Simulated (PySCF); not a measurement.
## Geometry relaxation of CO (part 1 of 2)

- system: CO
- method: r2SCANh/6-31G, RKS, sfX2C (PySCF 2.14.0)

The atoms were displaced at random from an optimised geometry. Figures and captions count atoms from 1; the log counts them from 0 in places.

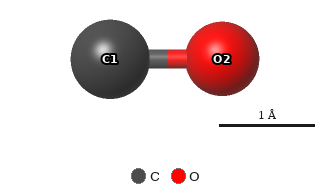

Fig. 1: The input geometry (ball-and-stick view, seen on its broad side; atoms are numbered from 1 in the order of the input).

**Key numbers**

```json
{"quantity": "outcome", "value": "converged"}
{"quantity": "total energy", "value": "−113.252551 hartree"}
{"quantity": "basis functions", "value": "18"}
{"quantity": "HOMO", "value": "−9.84 eV"}
{"quantity": "LUMO", "value": "−1.41 eV"}
{"quantity": "dipole moment", "value": "0.14 D"}
{"quantity": "hardware", "value": "1 thread of Intel Xeon @ 2.50GHz (Skylake/Cascade Lake), 189 GiB of memory available, shared host"}
{"quantity": "wall time", "value": "13 s"}
{"quantity": "peak memory", "value": "0.19 GiB"}
```

**Input (input.py)**
```python
from pyscf import gto, dft
from pyscf.geomopt.geometric_solver import kernel as optimise

mol = gto.M(
    atom='C 0.462282 -0.199523 0.188598; O -0.570091 0.154825 -0.259348',
    verbose=4,
    basis='6-31g',
    spin=0,
    max_memory=1860,
)

ks = dft.RKS(mol, xc='r2scanh')
ks = ks.x2c()
converged, mol_eq = optimise(ks, maxsteps=100, convergence_set='GAU_TIGHT')
print('converged:', converged)
print(mol_eq.tostring())

ks.reset(mol_eq)
mol = mol_eq
ks.kernel()
e_tot = ks.e_tot
print('Final energy', e_tot)
```

Command:
```bash
OMP_NUM_THREADS=1 python input.py
```

**What the program printed**
```
PySCF version 2.14.0

[INPUT] num. atoms = 2
[INPUT] num. electrons = 14
[INPUT] charge = 0
[INPUT] spin (= nelec alpha-beta = 2S) = 0
[INPUT] symmetry False subgroup None
[INPUT] Mole.unit = angstrom
[INPUT] Symbol           X                Y                Z      unit          X                Y                Z       unit  Magmom
[INPUT]  1 C      0.462282000000  -0.199523000000   0.188598000000 AA    0.873586372316  -0.377043825552   0.356398567641 Bohr   0.0
[INPUT]  2 O     -0.570091000000   0.154825000000  -0.259348000000 AA   -1.077315856079   0.292576847236  -0.490096690954 Bohr   0.0

nuclear repulsion = 21.5288513786776
number of shells = 10
number of NR pGTOs = 44
number of NR cGTOs = 18
basis = 6-31g
ecp = {}
Create scanner for <class 'pyscf.grad.rks.Gradients'>
Create scanner for <class 'pyscf.x2c.sfx2c1e.sfX2C1eRKS'>

#|     Arguments passed to driver run_optimizer():      |#
convergence_set           GAU_TIGHT
customengine              <pyscf.geomopt.geometric_solver.PySCFEngine object>
maxiter                   100
----------------------------------------------------------
Custom engine selected.
Bonds will be generated from interatomic distances less than 1.20 times sum of covalent radii
6 internal coordinates being used (instead of 6 Cartesians)
Internal coordinate system (atoms numbered from 1):
Distance 1-2
Translation-X 1-2
Translation-Y 1-2
Translation-Z 1-2
Rotation-A 1-2
Rotation-B 1-2
Rotation-C 1-2
<class 'geometric.internal.Distance'> : 1
<class 'geometric.internal.TranslationX'> : 1
<class 'geometric.internal.TranslationY'> : 1
<class 'geometric.internal.TranslationZ'> : 1
<class 'geometric.internal.RotationA'> : 1
<class 'geometric.internal.RotationB'> : 1
<class 'geometric.internal.RotationC'> : 1
> ===== Optimization Info: ====
> Job type: Energy minimization
> Maximum number of optimization cycles: 100
> Initial / maximum trust radius (Angstrom): 0.100 / 0.300
> Convergence Criteria:
> Will converge when all 5 criteria are reached:
>  |Delta-E| < 1.00e-06
>  RMS-Grad  < 1.00e-05
>  Max-Grad  < 1.50e-05
>  RMS-Disp  < 4.00e-05
>  Max-Disp  < 6.00e-05
> === End Optimization Info ===

Geometry optimization cycle 1
Cartesian coordinates (Angstrom)
 Atom        New coordinates             dX        dY        dZ
   C   0.462282  -0.199523   0.188598    0.000000  0.000000  0.000000
   O  -0.570091   0.154825  -0.259348    0.000000  0.000000  0.000000

WARN: Mole.unit (angstrom) is changed to Bohr

New geometry
   1 C      0.462282000000  -0.199523000000   0.188598000000 AA    0.873586372316  -0.377043825552   0.356398567641 Bohr
   2 O     -0.570091000000   0.154825000000  -0.259348000000 AA   -1.077315856079   0.292576847236  -0.490096690954 Bohr

******** <class 'pyscf.scf.hf.sfX2C1eRKS_Scanner'> ********
method = sfX2C1eRKS_Scanner
initial guess = minao
damping factor = 0
level_shift factor = 0
DIIS = <class 'pyscf.scf.diis.CDIIS'>
diis_start_cycle = 1
diis_space = 8
diis_damp = 0
SCF conv_tol = 1e-09
SCF conv_tol_grad = None
SCF max_cycles = 50
direct_scf = True
direct_scf_tol = 1e-13
XC library pyscf.dft.libxc version 7.0.0
    S. Lehtola, C. Steigemann, M. J.T. Oliveira, and M. A.L. Marques.,  SoftwareX 7, 1–5 (2018)
XC functionals = r2scanh
radial grids:
    Treutler-Ahlrichs [JCP 102, 346 (1995); DOI:10.1063/1.469408] (M4) radial grids

becke partition: Becke, JCP 88, 2547 (1988); DOI:10.1063/1.454033
pruning grids: <function nwchem_prune>
grids dens level: 3
symmetrized grids: False
atomic radii adjust function: <function treutler_atomic_radii_adjust>
small_rho_cutoff = 0

******** <class 'pyscf.x2c.sfx2c1e.SpinFreeX2CHelper'> ********
approx = 1e
xuncontract = 1
Set gradient conv threshold to 3.16228e-05
Initial guess from minao.
tot grids = 28200
init E= -113.358287226204
  HOMO = -0.354545897836763  LUMO = -0.0688448636419694  gap/eV = 7.77432
cycle= 1 E= -113.173765726682  delta_E= 0.185  |g|= 0.611  |ddm|= 1.67
  HOMO = -0.342815205479995  LUMO = -0.0335613126681005  gap/eV = 8.41523
cycle= 2 E= -112.475153433548  delta_E= 0.699  |g|= 1.96  |ddm|= 1.32
  HOMO = -0.354152509406784  LUMO = -0.0561925036367326  gap/eV = 8.10790
cycle= 3 E= -113.251190041885  delta_E= -0.776  |g|= 0.0271  |ddm|= 1.06
  HOMO = -0.366934029392968  LUMO = -0.0643725689664467  gap/eV = 8.23312
cycle= 4 E= -113.251354613631  delta_E= -0.000165  |g|= 0.0125  |ddm|= 0.06
  HOMO = -0.363598261160666  LUMO = -0.061300960070601  gap/eV = 8.22593
cycle= 5 E= -113.251393149603  delta_E= -3.85e-05  |g|= 0.00221  |ddm|= 0.0121
  HOMO = -0.363611125437007  LUMO = -0.0613925477134739  gap/eV = 8.22379
cycle= 6 E= -113.251394082477  delta_E= -9.33e-07  |g|= 0.000274  |ddm|= 0.00124
  HOMO = -0.3636115133154  LUMO = -0.0613918151283228  gap/eV = 8.22382
cycle= 7 E= -113.251394097051  delta_E= -1.46e-08  |g|= 1.73e-06  |ddm|= 0.000166
  HOMO = -0.363612006372286  LUMO = -0.0613922851279698  gap/eV = 8.22382
cycle= 8 E= -113.251394097052  delta_E= -9.09e-13  |g|= 8.34e-07  |ddm|= 5.59e-06
  HOMO = -0.363612093003597  LUMO = -0.0613922865852663  gap/eV = 8.22382
Extra cycle  E= -113.251394097051  delta_E= 9.66e-13  |g|= 2.35e-06  |ddm|= 1.77e-06
converged SCF energy = -113.251394097051

******** <class 'pyscf.grad.rhf.Gradients_Scanner'> for <class 'pyscf.scf.hf.sfX2C1eRKS_Scanner'> ********
unit = Eh/Bohr
grid_response = False
--------------- sfX2C1eRKS_Scanner gradients ---------------
         x                y                z
0 C     0.0424358106    -0.0145539276     0.0184248362
1 O    -0.0421865938     0.0144267483    -0.0183326094
----------------------------------------------
cycle 1: E = -113.251394097  dE = -113.251  norm(grad) = 0.0683814
Step    0 : Gradient = 4.835e-02/4.850e-02 (rms/max) Energy = -113.2513940971
Hessian Eigenvalues: 5.00000e-02 5.00000e-02 5.00000e-02 ... 5.00000e-02 5.00000e-02 1.15645e+00

Geometry optimization cycle 2
Cartesian coordinates (Angstrom)
 Atom        New coordinates             dX        dY        dZ
   C   0.449920  -0.195582   0.182946   -0.012362  0.003941 -0.005652
   O  -0.563004   0.153576  -0.255648    0.007087 -0.001249  0.003700
New geometry
   1 C      0.449920179441  -0.195582051967   0.182946047211 AA    0.850225917058  -0.369596513097   0.345717924801 Bohr
   2 O     -0.563004374048   0.153576067808  -0.255648220544 AA   -1.063924073882   0.290216707445  -0.483105121061 Bohr

******** <class 'pyscf.scf.hf.sfX2C1eRKS_Scanner'> ********
method = sfX2C1eRKS_Scanner
initial guess = minao
damping factor = 0
level_shift factor = 0
DIIS = <class 'pyscf.scf.diis.CDIIS'>
diis_start_cycle = 1
diis_space = 8
diis_damp = 0
SCF conv_tol = 1e-09
SCF conv_tol_grad = None
SCF max_cycles = 50
direct_scf = True
direct_scf_tol = 1e-13
XC library pyscf.dft.libxc version 7.0.0
    S. Lehtola, C. Steigemann, M. J.T. Oliveira, and M. A.L. Marques.,  SoftwareX 7, 1–5 (2018)
XC functionals = r2scanh
radial grids:
    Treutler-Ahlrichs [JCP 102, 346 (1995); DOI:10.1063/1.469408] (M4) radial grids

becke partition: Becke, JCP 88, 2547 (1988); DOI:10.1063/1.454033
pruning grids: <function nwchem_prune>
grids dens level: 3
symmetrized grids: False
atomic radii adjust function: <function treutler_atomic_radii_adjust>
small_rho_cutoff = 0

******** <class 'pyscf.x2c.sfx2c1e.SpinFreeX2CHelper'> ********
approx = 1e
xuncontract = 1
Set gradient conv threshold to 3.16228e-05
tot grids = 28200
init E= -113.277269843961
  HOMO = -0.354748923372642  LUMO = -0.0436308570306053  gap/eV = 8.46595
cycle= 1 E= -113.252319744553  delta_E= 0.025  |g|= 0.0321  |ddm|= 0.058
  HOMO = -0.360186171498835  LUMO = -0.0541268711066708  gap/eV = 8.32830
cycle= 2 E= -113.251150393188  delta_E= 0.00117  |g|= 0.0846  |ddm|= 0.0744
  HOMO = -0.362288574343566  LUMO = -0.0537001571414566  gap/eV = 8.39712
cycle= 3 E= -113.252536356649  delta_E= -0.00139  |g|= 0.00161  |ddm|= 0.0474
  HOMO = -0.361592170276445  LUMO = -0.052902157092071  gap/eV = 8.39988
cycle= 4 E= -113.252536981436  delta_E= -6.25e-07  |g|= 0.000648  |ddm|= 0.00243
  HOMO = -0.361748731571863  LUMO = -0.0530037937993687  gap/eV = 8.40138
cycle= 5 E= -113.252537087793  delta_E= -1.06e-07  |g|= 1.72e-05  |ddm|= 0.000746
  HOMO = -0.361743904717033  LUMO = -0.0529998994810273  gap/eV = 8.40135
cycle= 6 E= -113.252537087867  delta_E= -7.43e-11  |g|= 7.62e-07  |ddm|= 2.62e-05
  HOMO = -0.361743870351229  LUMO = -0.0529999197033949  gap/eV = 8.40135
Extra cycle  E= -113.252537087866  delta_E= 7.39e-13  |g|= 1.95e-06  |ddm|= 1.69e-06
converged SCF energy = -113.252537087866

******** <class 'pyscf.grad.rhf.Gradients_Scanner'> for <class 'pyscf.scf.hf.sfX2C1eRKS_Scanner'> ********
unit = Eh/Bohr
grid_response = False
--------------- sfX2C1eRKS_Scanner gradients ---------------
         x                y                z
0 C     0.0053130993    -0.0018251656     0.0023099120
1 O    -0.0050559204     0.0016889997    -0.0022177369
----------------------------------------------
cycle 2: E = -113.252537088  dE = -0.00114299  norm(grad) = 0.0083803
Step    1 : Displace = 1.106e-02/1.106e-02 (rms/max) Trust = 1.000e-01 (=) Grad = 5.926e-03/6.074e-03 (rms/max) E (change) = -113.2525370879 (-1.143e-03) Quality = 1.130
Hessian Eigenvalues: 4.98958e-02 5.00000e-02 5.00000e-02 ... 5.00000e-02 5.00000e-02 1.01592e+00

Geometry optimization cycle 3
Cartesian coordinates (Angstrom)
 Atom        New coordinates             dX        dY        dZ
   C   0.445408  -0.194223   0.180738   -0.004512  0.001359 -0.002208
   O  -0.564707   0.155507  -0.255668   -0.001702  0.001931 -0.000020
New geometry
   1 C      0.445407761620  -0.194222581821   0.180738273968 AA    0.841698683217  -0.367027486847   0.341545838026 Bohr
   2 O     -0.564706788200   0.155507001165  -0.255667956557 AA   -1.067141170380   0.293865642655  -0.483142416720 Bohr

******** <class 'pyscf.scf.hf.sfX2C1eRKS_Scanner'> ********
method = sfX2C1eRKS_Scanner
initial guess = minao
damping factor = 0
level_shift factor = 0
DIIS = <class 'pyscf.scf.diis.CDIIS'>
diis_start_cycle = 1
diis_space = 8
diis_damp = 0
SCF conv_tol = 1e-09
SCF conv_tol_grad = None
SCF max_cycles = 50
direct_scf = True
direct_scf_tol = 1e-13
XC library pyscf.dft.libxc version 7.0.0
    S. Lehtola, C. Steigemann, M. J.T. Oliveira, and M. A.L. Marques.,  SoftwareX 7, 1–5 (2018)
XC functionals = r2scanh
radial grids:
    Treutler-Ahlrichs [JCP 102, 346 (1995); DOI:10.1063/1.469408] (M4) radial grids

becke partition: Becke, JCP 88, 2547 (1988); DOI:10.1063/1.454033
pruning grids: <function nwchem_prune>
grids dens level: 3
symmetrized grids: False
atomic radii adjust function: <function treutler_atomic_radii_adjust>
small_rho_cutoff = 0

******** <class 'pyscf.x2c.sfx2c1e.SpinFreeX2CHelper'> ********
approx = 1e
xuncontract = 1
Set gradient conv threshold to 3.16228e-05
tot grids = 28200
init E= -113.256057503825
  HOMO = -0.360470283585985  LUMO = -0.0504489037908679  gap/eV = 8.43611
cycle= 1 E= -113.252546145393  delta_E= 0.00351  |g|= 0.0046  |ddm|= 0.00911
  HOMO = -0.36125040905905  LUMO = -0.0519549017020213  gap/eV = 8.41636
cycle= 2 E= -113.252522072703  delta_E= 2.41e-05  |g|= 0.0122  |ddm|= 0.0106
  HOMO = -0.361547178443311  LUMO = -0.0518879452943331  gap/eV = 8.42626
cycle= 3 E= -113.252550570833  delta_E= -2.85e-05  |g|= 0.000235  |ddm|= 0.00678
  HOMO = -0.361445963361784  LUMO = -0.0517733590066633  gap/eV = 8.42662
cycle= 4 E= -113.25255058411  delta_E= -1.33e-08  |g|= 9.4e-05  |ddm|= 0.000356
  HOMO = -0.361468773388719  LUMO = -0.0517881775383443  gap/eV = 8.42684
cycle= 5 E= -113.252550586341  delta_E= -2.23e-09  |g|= 2.58e-06  |ddm|= 0.000108
  HOMO = -0.361468059163389  LUMO = -0.0517876388939472  gap/eV = 8.42683
cycle= 6 E= -113.252550586343  delta_E= -1.88e-12  |g|= 1.46e-07  |ddm|= 4.23e-06
  HOMO = -0.361468069588626  LUMO = -0.0517876577156178  gap/eV = 8.42683
Extra cycle  E= -113.252550586343  delta_E= 5.68e-14  |g|= 2.87e-07  |ddm|= 3.47e-07
converged SCF energy = -113.252550586343

******** <class 'pyscf.grad.rhf.Gradients_Scanner'> for <class 'pyscf.scf.hf.sfX2C1eRKS_Scanner'> ********
unit = Eh/Bohr
grid_response = False
--------------- sfX2C1eRKS_Scanner gradients ---------------
         x                y                z
0 C    -0.0003966734     0.0001433913    -0.0001622038
1 O     0.0006491073    -0.0002789414     0.0002520104
----------------------------------------------
cycle 3: E = -113.252550586  dE = -1.34985e-05  norm(grad) = 0.000875716
Step    2 : Displace = 1.557e-03/1.557e-03 (rms/max) Trust = 1.414e-01 (+) Grad = 6.192e-04/7.501e-04 (rms/max) E (change) = -113.2525505863 (-1.350e-05) Quality = 0.728
Hessian Eigenvalues: 4.44546e-02 5.00000e-02 5.00000e-02 ... 5.00000e-02 5.00001e-02 1.18065e+00

Geometry optimization cycle 4
Cartesian coordinates (Angstrom)
 Atom        New coordinates             dX        dY        dZ
   C   0.442697  -0.193453   0.179346   -0.002711  0.000770 -0.001392
   O  -0.567431   0.157653  -0.256210   -0.002725  0.002146 -0.000542
New geometry
   1 C      0.442697244555  -0.193452643369   0.179345936159 AA    0.836576548309  -0.365572514041   0.338914700894 Bohr
   2 O     -0.567431460927   0.157653447368  -0.256210043328 AA   -1.072290055613   0.297921838119  -0.484166812253 Bohr

******** <class 'pyscf.scf.hf.sfX2C1eRKS_Scanner'> ********
method = sfX2C1eRKS_Scanner
initial guess = minao
damping factor = 0
level_shift factor = 0
DIIS = <class 'pyscf.scf.diis.CDIIS'>
diis_start_cycle = 1
diis_space = 8
diis_damp = 0
SCF conv_tol = 1e-09
SCF conv_tol_grad = None
SCF max_cycles = 50
direct_scf = True
direct_scf_tol = 1e-13
XC library pyscf.dft.libxc version 7.0.0
    S. Lehtola, C. Steigemann, M. J.T. Oliveira, and M. A.L. Marques.,  SoftwareX 7, 1–5 (2018)
XC functionals = r2scanh
radial grids:
    Treutler-Ahlrichs [JCP 102, 346 (1995); DOI:10.1063/1.469408] (M4) radial grids

becke partition: Becke, JCP 88, 2547 (1988); DOI:10.1063/1.454033
pruning grids: <function nwchem_prune>
grids dens level: 3
symmetrized grids: False
atomic radii adjust function: <function treutler_atomic_radii_adjust>
small_rho_cutoff = 0

******** <class 'pyscf.x2c.sfx2c1e.SpinFreeX2CHelper'> ********
approx = 1e
xuncontract = 1
Set gradient conv threshold to 3.16228e-05
tot grids = 28200
init E= -113.252424872309
  HOMO = -0.361514201776358  LUMO = -0.0518787975513156  gap/eV = 8.42561
cycle= 1 E= -113.25255076466  delta_E= -0.000126  |g|= 0.000203  |ddm|= 0.00306
  HOMO = -0.36148508870399  LUMO = -0.0518240084274074  gap/eV = 8.42631
cycle= 2 E= -113.252550742465  delta_E= 2.22e-08  |g|= 0.000431  |ddm|= 0.000423
  HOMO = -0.361473635607508  LUMO = -0.0518268086431385  gap/eV = 8.42592
cycle= 3 E= -113.252550777977  delta_E= -3.55e-08  |g|= 5.1e-05  |ddm|= 0.000267
  HOMO = -0.361479242976083  LUMO = -0.0518315249406721  gap/eV = 8.42594
cycle= 4 E= -113.252550778584  delta_E= -6.07e-10  |g|= 6.98e-06  |ddm|= 5.34e-05
  HOMO = -0.361476800080044  LUMO = -0.0518296520628139  gap/eV = 8.42593
Extra cycle  E= -113.25255077858  delta_E= 3.89e-12  |g|= 1.06e-05  |ddm|= 1.82e-05
converged SCF energy = -113.25255077858

******** <class 'pyscf.grad.rhf.Gradients_Scanner'> for <class 'pyscf.scf.hf.sfX2C1eRKS_Scanner'> ********
unit = Eh/Bohr
grid_response = False
```
